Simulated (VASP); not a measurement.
# ScSi2: cell size against the level of theory, part 2 of 3

Which functional gives the lattice of ScSi2 as experiment finds it, and is a dearer one worth its cost? The start is a cell from a database of measured crystal structures.

VASP 6.6.1, plane waves and PAW; the level of theory is named at each step.

Still holding for the runs below: This run has no spin polarisation. Its electron count is odd, so without a moment it is a metal by construction. The k-mesh is coarse for a metal.

So far. Step 2 (Relaxation with PBE): It ends with forces that vanish by symmetry and a pressure of 0.00 GPa. The volume lies +12.3 % from that of the database's start. That is far more than a functional's usual error. The conventional cell has a = 4.032 and c = 3.593 Å.

## Step 3: Relaxation with LDA

This step: LDA; plane waves and PAW (Sc_sv, Si) (VASP 6.6.1).

LDA, the lowest rung, knows the local density alone.

INCAR

```
SYSTEM = ScSi2
PREC = Accurate
ENCUT = 520
EDIFF = 1E-06
NELM = 100
ISMEAR = -1
SIGMA = 0.05
LREAL = .FALSE.
ALGO = Normal
GGA = CA
NBANDS = 15
LASPH = .TRUE.
LORBIT = 11
LWAVE = .FALSE.
LCHARG = .FALSE.
KPAR = 2
IBRION = 2
NSW = 60
ISIF = 3
EDIFFG = -0.01
```

POSCAR

```
ScSi2
1.0
    3.6620000000      0.0000000000      0.0000000000
   -1.8310000000      3.1713850287      0.0000000000
    0.0000000000      0.0000000000      3.8790000000
Sc Si
1 2
Direct
    0.0000000000      0.0000000000      0.0000000000
    0.3333333333      0.6666666667      0.5000000000
    0.6666666667      0.3333333333      0.5000000000
```

KPOINTS

```
Automatic mesh
0
Gamma
6 6 5
0 0 0
```

The projector-augmented-wave data sets are Sc_sv and Si (PBE family, release 64).

On the command line:

```sh
$ mpirun -np 2 vasp_std
```

What it wrote:

```text
[banner, memory and clock lines left out]
running    2 mpi-ranks, on    1 nodes
 distrk:  each k-point on    1 cores,    2 groups
 distr:  one band on    1 cores,    1 groups

 POSCAR found type information on POSCAR ScSi
 POSCAR found :  2 types and       3 ions
|                                                                             |
|               ----> ADVICE to this user running VASP <----                  |
|                                                                             |
|     You enforced a specific xc type in the INCAR file but a different       |
|     [... a line on the potential file left out ...]
|     I HOPE YOU KNOW WHAT YOU ARE DOING!                                     |
|                                                                             |

 LDA part: xc-table for (Slater(with rela. corr.)+CA(PZ))
 , standard interpolation
 POSCAR, INCAR and KPOINTS ok, starting setup
 FFT: planning ... GRIDC
 FFT: planning ... GRID_SOFT
 FFT: planning ... GRID
 WAVECAR not read
 entering main loop
       N       E                     dE             d eps       ncg     rms          rms(c)
DAV:   1     0.123445052920E+03    0.12345E+03   -0.84740E+03   630   0.122E+03
DAV:   2    -0.145020891040E+02   -0.13795E+03   -0.13477E+03   638   0.350E+02
DAV:   3    -0.214478349023E+02   -0.69457E+01   -0.67771E+01  1006   0.715E+01
DAV:   4    -0.215961366305E+02   -0.14830E+00   -0.14816E+00   820   0.106E+01
DAV:   5    -0.216001491840E+02   -0.40126E-02   -0.40122E-02   914   0.174E+00    0.107E+01
DAV:   6    -0.193571114175E+02    0.22430E+01   -0.94072E+00  1047   0.297E+01    0.407E+00
DAV:   7    -0.193469917849E+02    0.10120E-01   -0.32955E-01   725   0.428E+00    0.255E+00
DAV:   8    -0.193306248191E+02    0.16367E-01   -0.31964E-02   869   0.201E+00    0.311E-01
DAV:   9    -0.193300753624E+02    0.54946E-03   -0.64114E-03  1008   0.932E-01    0.151E-01
DAV:  10    -0.193301870384E+02   -0.11168E-03   -0.26238E-03  1017   0.475E-01    0.898E-02
DAV:  11    -0.193299961156E+02    0.19092E-03   -0.12119E-03   994   0.358E-01    0.154E-02
DAV:  12    -0.193299953168E+02    0.79880E-06   -0.19487E-05   895   0.478E-02    0.128E-02
DAV:  13    -0.193299950208E+02    0.29602E-06   -0.18588E-06   637   0.143E-02
   1 F= -.19329995E+02 E0= -.19322369E+02  d E =-.193300E+02
 curvature:   0.00 expect dE= 0.000E+00 dE for cont linesearch  0.000E+00
 trial: gam= 0.00000 g(F)=  0.380E-48 g(S)=  0.236E+01 ort = 0.000E+00 (trialstep = 0.100E+01)
 search vector abs. value=  0.236E+01
 bond charge predicted
       N       E                     dE             d eps       ncg     rms          rms(c)
DAV:   1    -0.321246792168E+02   -0.12795E+02   -0.31494E+02   921   0.250E+02    0.320E+01
DAV:   2    -0.275875227450E+02    0.45372E+01   -0.33043E+02  1151   0.240E+02    0.118E+01
DAV:   3    -0.222315948338E+02    0.53559E+01   -0.20022E+01  1028   0.440E+01    0.701E+00
DAV:   4    -0.198784707493E+02    0.23531E+01   -0.21091E+01  1086   0.358E+01    0.526E+00
DAV:   5    -0.196307345688E+02    0.24774E+00   -0.18312E+00   989   0.135E+01    0.205E+00
DAV:   6    -0.196008165548E+02    0.29918E-01   -0.26641E-01  1095   0.451E+00    0.510E-01
DAV:   7    -0.195971788703E+02    0.36377E-02   -0.19244E-02   999   0.117E+00    0.916E-02
DAV:   8    -0.195975035496E+02   -0.32468E-03   -0.17172E-03   998   0.394E-01    0.986E-02
DAV:   9    -0.195971988856E+02    0.30466E-03   -0.15000E-03   989   0.362E-01    0.680E-03
DAV:  10    -0.195972047216E+02   -0.58360E-05   -0.87202E-05  1102   0.655E-02    0.118E-02
DAV:  11    -0.195972007948E+02    0.39268E-05   -0.12772E-05   942   0.317E-02    0.371E-03
DAV:  12    -0.195972005679E+02    0.22694E-06   -0.53691E-07   427   0.621E-03
   2 F= -.19597201E+02 E0= -.19586029E+02  d E =-.267206E+00
[... from here on, the cycles between the ionic steps are left out ...]
   3 F= -.19870671E+02 E0= -.19861600E+02  d E =-.540676E+00
   4 F= -.19952728E+02 E0= -.19944321E+02  d E =-.820567E-01
   5 F= -.19983493E+02 E0= -.19975371E+02  d E =-.112821E+00
   6 F= -.19896479E+02 E0= -.19891649E+02  d E =-.258079E-01
   7 F= -.19986198E+02 E0= -.19978769E+02  d E =-.115527E+00
   8 F= -.19986412E+02 E0= -.19979311E+02  d E =-.115741E+00
   9 F= -.19987645E+02 E0= -.19981950E+02  d E =-.123282E-02
  10 F= -.19990012E+02 E0= -.19983800E+02  d E =-.359969E-02
  11 F= -.19990011E+02 E0= -.19983784E+02  d E =-.359891E-02
 curvature:  -0.41 expect dE=-0.876E-04 dE for cont linesearch -0.125E-06
 ZBRENT: accuracy reached
 trial: gam=-0.05482 g(F)=  0.385E-49 g(S)=  0.216E-03 ort = 0.694E-04 (trialstep = 0.100E+01)
 search vector abs. value=  0.255E-03
 bond charge predicted
       N       E                     dE             d eps       ncg     rms          rms(c)
DAV:   1    -0.199907670927E+02   -0.75563E-03   -0.27627E-02   889   0.285E+00    0.195E-01
DAV:   2    -0.199902456876E+02    0.52141E-03   -0.20902E-03   939   0.623E-01    0.618E-02
DAV:   3    -0.199901417883E+02    0.10390E-03   -0.13052E-04   840   0.987E-02    0.308E-02
DAV:   4    -0.199901172243E+02    0.24564E-04   -0.64537E-05  1022   0.926E-02    0.124E-02
DAV:   5    -0.199901168358E+02    0.38853E-06   -0.24374E-06   638   0.120E-02
  12 F= -.19990117E+02 E0= -.19983759E+02  d E =-.105910E-03
 trial-energy change:   -0.000106  1 .order   -0.000109   -0.000213   -0.000005
 step:   1.0264(harm=  1.0264)  dis= 0.00000  next Energy=   -19.990120 (dE=-0.109E-03)
 reached required accuracy - stopping structural energy minimisation
```

It took 74 s on 2 MPI ranks of Intel Xeon Platinum 8375C at 2.90GHz (Ice Lake), shared host; peak memory 0.28 GiB.

Parts of OUTCAR (step 3):

```text
The static configuration has the point symmetry D_6h.

 Found     21 irreducible k-points:

   NELECT =      19.0000    total number of electrons

 E-fermi :   8.3348

 k-point     1 :       0.0000    0.0000    0.0000
  band No.  band energies     occupation
    ...
      6       4.3798      2.00000
      7       4.3798      2.00000
      8       6.8513      2.00000
      9       6.9392      2.00000
     10       7.0619      2.00000
     11       8.8675      0.00005
     12       8.8675      0.00005
     13      10.0374      0.00000
     14      10.0374      0.00000
     15      11.4801      0.00000

 k-point     2 :       0.1667   -0.0000    0.0000
  band No.  band energies     occupation
    ...
      6       2.7075      2.00000
      7       4.2134      2.00000
      8       6.5780      2.00000
      9       6.7727      2.00000
     10       8.2905      1.41602
     11       9.1236      0.00000
     12       9.4552      0.00000
     13       9.8950      0.00000
     14      10.3360      0.00000
     15      11.6176      0.00000

  Total        0.0110527      0.0110527      0.0024720      0.0000000      0.0000000      0.0000000
  in kB        0.3691522      0.3691522      0.0825638      0.0000000      0.0000000      0.0000000
  external PRESSURE =       0.2736227 kB  Pullay stress =       0.0000000 kB

  energy-cutoff  :      520.00
  volume of cell :       47.97
      direct lattice vectors                 reciprocal lattice vectors
     3.974843972 -0.000000000 -0.000000000     0.251582202  0.145251052  0.000000000
    -1.987421986  3.442315856  0.000000000     0.000000000  0.290502104  0.000000000
    -0.000000000 -0.000000000  3.505915152     0.000000000  0.000000000  0.285232231

 POSITION                                       TOTAL-FORCE (eV/Angst)
 -----------------------------------------------------------------------------------
      0.00000      0.00000      0.00000        -0.000000      0.000000      0.000000
     -0.00000      2.29488      1.75296        -0.000000      0.000000     -0.000000
      1.98742      1.14744      1.75296         0.000000     -0.000000      0.000000
 -----------------------------------------------------------------------------------
    total drift:                               -0.000000      0.000000      0.000000

  FREE ENERGIE OF THE ION-ELECTRON SYSTEM (eV)
  ---------------------------------------------------
  free  energy   TOTEN  =       -19.9901168358 eV

  energy  without entropy=      -19.9774004124  energy(sigma->0) =      -19.98375862

 total charge
# of ion       s       p       d       tot
------------------------------------------
    1        2.167   6.126   1.271   9.564
    2        0.753   0.945   0.000   1.698
    3        0.753   0.945   0.000   1.698
--------------------------------------------------
tot          3.672   8.017   1.271  12.960

[... 8 parts as in an earlier step ...]

[... 5 further parts left out ...]
```

CONTCAR:

```
ScSi2
   1.00000000000000
     3.9748439719987005   -0.0000000000000000   -0.0000000000000000
    -1.9874219859993503    3.4423158558823657    0.0000000000000000
    -0.0000000000000000   -0.0000000000000000    3.5059151516649769
  Sc              Si
     1     2
Direct
     0.0000000000000000    0.0000000000000000    0.0000000000000000
     0.3333333332999970    0.6666666667000030    0.5000000000000000
     0.6666666667000030    0.3333333332999970    0.5000000000000000
```

The PAW data sets were made with PBE, though LDA sets exist; this is a small mismatch.

Relaxation path:

```
step  energy less that of the first step (eV)  largest force (eV/Å)  pressure (GPa)  volume (Å³)
   1                                   0.0000                0.0000           18.54        45.05
   2                                  -0.2672                0.0000          -12.10        56.93
   3                                  -0.5407                0.0000           -3.33        51.17
   4                                  -0.6227                0.0000           -1.72        49.41
   5                                  -0.6535                0.0000            0.48        47.99
   6                                  -0.5665                0.0000            6.49        45.12
   7                                  -0.6562                0.0000            1.19        47.62
   8                                  -0.6564                0.0000            1.47        47.47
   9                                  -0.6577                0.0000           -0.79        48.21
  10                                  -0.6600                0.0000            0.18        47.88
  11                                  -0.6600                0.0000            0.20        47.87
  12                                  -0.6601                0.0000            0.03        47.97
```

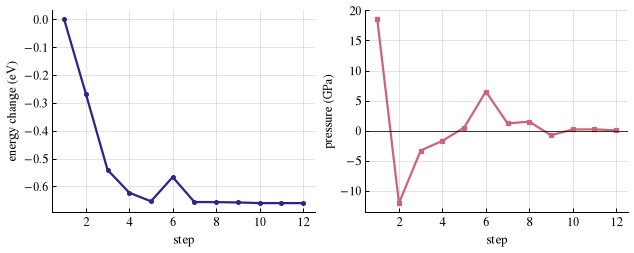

Energy and pressure along the relaxation.

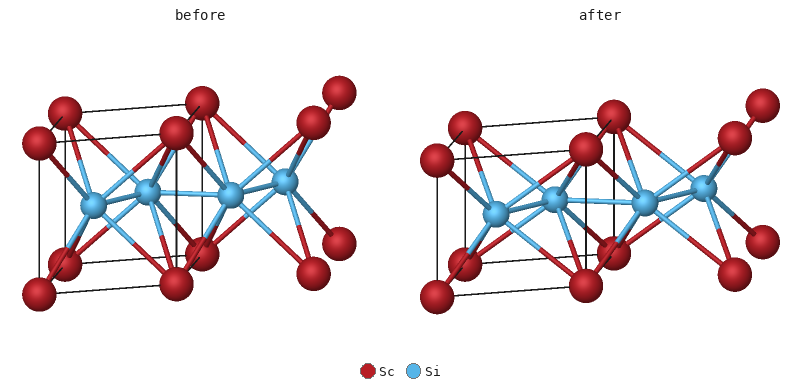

The structure before and after the relaxation, drawn at the same scale.

```
conventional cell, symmetrised  before  after  change
                         a (Å)   3.662  3.975  +8.5 %
                         b (Å)   3.662  3.975  +8.5 %
                         c (Å)   3.879  3.506  -9.6 %
              volume (Å³/atom)   15.02  15.99  +6.5 %
```

Final coordinates:

```xyz
3
Lattice="3.9748 0.0000 0.0000 -1.9874 3.4423 0.0000 0.0000 0.0000 3.5059" Properties=species:S:1:pos:R:3 pbc="T T T"
Sc    0.0000    0.0000    0.0000
Si    0.0000    2.2949    1.7530
Si    1.9874    1.1474    1.7530
```

This step gave:

```yaml
free_energy_toten: -19.99 eV
energy_at_zero_smearing: -19.98 eV
fermi_energy: 8.335 eV
pressure: 0.02736 GPa
scf_cycles_over_all_ionic_steps: 90
```

It ends at 15.99 Å³/atom, +6.5 % from the start, with 0.03 GPa left. The conventional cell has a = 3.975 and c = 3.506 Å. Against its usual tendency, LDA gives a cell larger than the listed one.

## Step 4: Relaxation with r2SCAN

This step: r2SCAN; plane waves and PAW (Sc_sv, Si) (VASP 6.6.1).

r2SCAN adds the kinetic-energy density, costs more than a GGA and is run with LASPH.

Changes to INCAR since step 3:

```diff
@@ -9,5 +9,5 @@
 ALGO = Normal
-GGA = CA
+METAGGA = R2SCAN
+LASPH = .TRUE.
 NBANDS = 15
-LASPH = .TRUE.
 LORBIT = 11
```

POSCAR is that of step 3.

KPOINTS is that of step 3.

On the command line:

```sh
$ mpirun -np 2 vasp_std
```

What it wrote:

```text
[banner, memory and clock lines left out]
running    2 mpi-ranks, on    1 nodes
[...]
[... a notice as in an earlier step ...]

 LDA part: xc-table for (None), standard interpolation
 POSCAR, INCAR and KPOINTS ok, starting setup
[...]
entering main loop
       N       E                     dE             d eps       ncg     rms          rms(c)
DAV:   1     0.115923085778E+03    0.11592E+03   -0.87474E+03   630   0.126E+03
DAV:   2    -0.272327261668E+02   -0.14316E+03   -0.13995E+03   645   0.366E+02
DAV:   3    -0.343891699856E+02   -0.71564E+01   -0.69824E+01   990   0.736E+01
DAV:   4    -0.345495107468E+02   -0.16034E+00   -0.16017E+00   821   0.115E+01
[...]
DAV:  12    -0.292925826864E+02    0.34506E-04   -0.24617E-04  1073   0.139E-01    0.301E-02
DAV:  13    -0.292925814480E+02    0.12384E-05   -0.39352E-06   658   0.150E-02    0.242E-03
DAV:  14    -0.292925820350E+02   -0.58703E-06   -0.35901E-07   392   0.554E-03
   1 F= -.29292582E+02 E0= -.29285545E+02  d E =-.292926E+02
[... from here on, the cycles between the ionic steps are left out ...]
   2 F= -.29496754E+02 E0= -.29483462E+02  d E =-.204172E+00
   3 F= -.29975144E+02 E0= -.29966900E+02  d E =-.682562E+00
   4 F= -.29975170E+02 E0= -.29966930E+02  d E =-.682588E+00
   5 F= -.30011257E+02 E0= -.30002471E+02  d E =-.360872E-01
   6 F= -.30023140E+02 E0= -.30014928E+02  d E =-.479702E-01
   7 F= -.30023371E+02 E0= -.30015184E+02  d E =-.482016E-01
   8 F= -.30023365E+02 E0= -.30015170E+02  d E =-.481953E-01
   9 F= -.30023441E+02 E0= -.30014740E+02  d E =-.756255E-04
  10 F= -.30023599E+02 E0= -.30015136E+02  d E =-.233602E-03
[...]
reached required accuracy - stopping structural energy minimisation
```

Wall time 4.1 min (2 MPI ranks); peak memory 0.31 GiB; 8.2 min of CPU time.

OUTCAR, selected parts (step 4):

```text
  Total        0.0024229      0.0024229      0.0008020      0.0000000     -0.0000000      0.0000000
  in kB        0.0770963      0.0770963      0.0255208      0.0000000     -0.0000000      0.0000000
  external PRESSURE =       0.0599045 kB  Pullay stress =       0.0000000 kB

 POSITION                                       TOTAL-FORCE (eV/Angst)
 -----------------------------------------------------------------------------------
      0.00000      0.00000      0.00000         0.000000      0.000000      0.000000
     -0.00000      2.29398      1.84139        -0.000000     -0.000000      0.000000
      1.98665      1.14699      1.84139         0.000000      0.000000     -0.000000
 -----------------------------------------------------------------------------------
    total drift:                               -0.000000      0.000000      0.000000

  FREE ENERGIE OF THE ION-ELECTRON SYSTEM (eV)
  ---------------------------------------------------
  free  energy   TOTEN  =       -30.0235986179 eV

  energy  without entropy=      -30.0066740702  energy(sigma->0) =      -30.01513634

[... 2 parts as in an earlier step ...]

[... 2 further parts left out ...]
[key lines of the parts left out:]
E-fermi :   8.1836
```

The PAW data sets were made with PBE, which is usual practice but a small mismatch for other functionals.

Relaxation path:

```csv
step,energy less that of the first step (eV),largest force (eV/Å),pressure (GPa),volume (Å³)
1,0.0000,0.0000,24.30,45.05
2,-0.2042,0.0000,-12.82,61.17
3,-0.6826,0.0000,-1.99,52.56
4,-0.6826,0.0000,-1.64,52.41
5,-0.7187,0.0000,-0.73,51.33
6,-0.7306,0.0000,0.17,50.39
7,-0.7308,0.0000,0.34,50.25
8,-0.7308,0.0000,0.39,50.20
9,-0.7309,0.0000,-0.31,50.48
10,-0.7310,0.0000,0.01,50.35
```

```
conventional cell, symmetrised  before  after   change
                         a (Å)   3.662  3.973   +8.5 %
                         b (Å)   3.662  3.973   +8.5 %
                         c (Å)   3.879  3.683   -5.1 %
              volume (Å³/atom)   15.02  16.78  +11.8 %
```

The relaxed structure:

```cif
data_structure
_symmetry_space_group_name_H-M 'P 1'
_symmetry_Int_Tables_number 1
_cell_length_a 3.9733
_cell_length_b 3.9733
_cell_length_c 3.6828
_cell_angle_alpha 90.000
_cell_angle_beta 90.000
_cell_angle_gamma 120.000
_cell_volume 50.35
loop_
_atom_site_label
_atom_site_type_symbol
_atom_site_fract_x
_atom_site_fract_y
_atom_site_fract_z
_atom_site_occupancy
Sc1 Sc 0.00000 0.00000 0.00000 1
Si2 Si 0.33333 0.66667 0.50000 1
Si3 Si 0.66667 0.33333 0.50000 1
```

It ends at 16.78 Å³/atom, +11.8 % from the start, with 0.01 GPa left. The conventional cell has a = 3.973 and c = 3.683 Å.

(Part 2 of 3 ends here.)

[Lines on the potential files, build, host, timing and source positions are cut from VASP's logs without a mark.]

[Logs are printed without paths, hosts, clocks, repeated set-up lines and the standing remarks that a program may print on its own settings, such as how far it seeks lower states.]

[Hosts, paths, dates, database ids (printed as entryN), source tags and the programs' standing remarks are cut or masked in the printed files.]

[A measured line is paired with the nearest computed mode of its activity, which favours agreement.]

[In band tables of VASP the shares of atoms and orbitals are scaled to a sum of 1 inside the atoms' spheres.]
